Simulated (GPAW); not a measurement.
CdSe (Cadmoselite), treated twice.

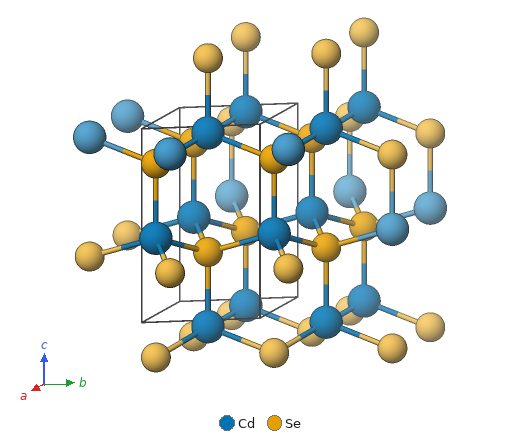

The structure (cadmium blue, selenium orange). 2×2×1 cells are drawn. Some periodic images of atoms are drawn too.

The database entry behind the starting cell differs from later determinations by our own check (inner coordinate of an old entry), so it need not match the best structure at ambient conditions.

It takes space group P6_3mc (No. 186, hexagonal). The conventional cell has a = 4.300 Å, b = 4.300 Å, c = 7.020 Å, α = 90.00°, β = 90.00°, γ = 120.00°. Cd has 4 Se at 2.61 to 2.70 Å nearest. Se has 4 Cd at 2.61 to 2.70 Å nearest. Farther neighbours and most contacts between anions are not listed.

```xyz
4
Lattice="4.3000 0.0000 0.0000 -2.1500 3.7239 0.0000 0.0000 0.0000 7.0200" Properties=species:S:1:pos:R:3 pbc="T T T"
Cd    0.0000    2.4826    0.0000
Cd    2.1500    1.2413    3.5100
Se    0.0000    2.4826    2.7027
Se    2.1500    1.2413    6.2127
```

The cell and positions come from the Crystallography Open Database and are kept as given unless a step says otherwise.

The first (GPAW, G0W0 on LDA, PAW, 3×3×2 mesh, 468 bands, screening to 150 eV, Godby-Needs plasmon pole) moved the gap on the mesh from 0.42 eV to 1.33 eV.

Question: What gap does the second give (GPAW, one-shot Hartree-Fock on LDA, PAW, 3×3×2 mesh, static)?

7.02 eV, that is +5.69 eV from the first. Without screening, exchange opens the gap far too much.

The 3×3×2 mesh is coarse for this cell, which bears on the long-range parts of exchange and screening.

Wall times in the study that this comes from, which may hold more runs than are used here (GPAW, CdSe, 4 atoms, cutoff 450 eV), all on 4 MPI ranks of AMD EPYC 7R43 (Zen 3), shared host:

| run | level | k-mesh | bands | screening cutoff | frequencies | wall time |
| --- | --- | --- | --- | --- | --- | --- |
| SCF | LDA | 6×6×4 | – | – | – | 11 s |
| states at fixed density | LDA | 3×3×2 | 1018 | – | – | 31 s |
| G0W0 | LDA | 3×3×2 | 468 | 150 eV | plasmon pole | 2.7 min |
| hybrid levels | Hartree-Fock on LDA | 3×3×2 | – | – | – | 5 s |

Each time is that of one step. Some steps read the files of earlier runs, which need not all be listed here.

[Paths, hosts, dates, memory and timing lines, banners, echoed tables and standing remarks are left out of the program output.]

[Logs are printed without paths, hosts, clocks, repeated set-up lines and the standing remarks that a program may print on its own settings, such as how far it seeks lower states.]

[Runs of the session that timed out or met a known fault of the program may be left out.]

[Hosts, paths, dates, database ids (printed as entryN), source tags and the programs' standing remarks are cut or masked in the printed files.]
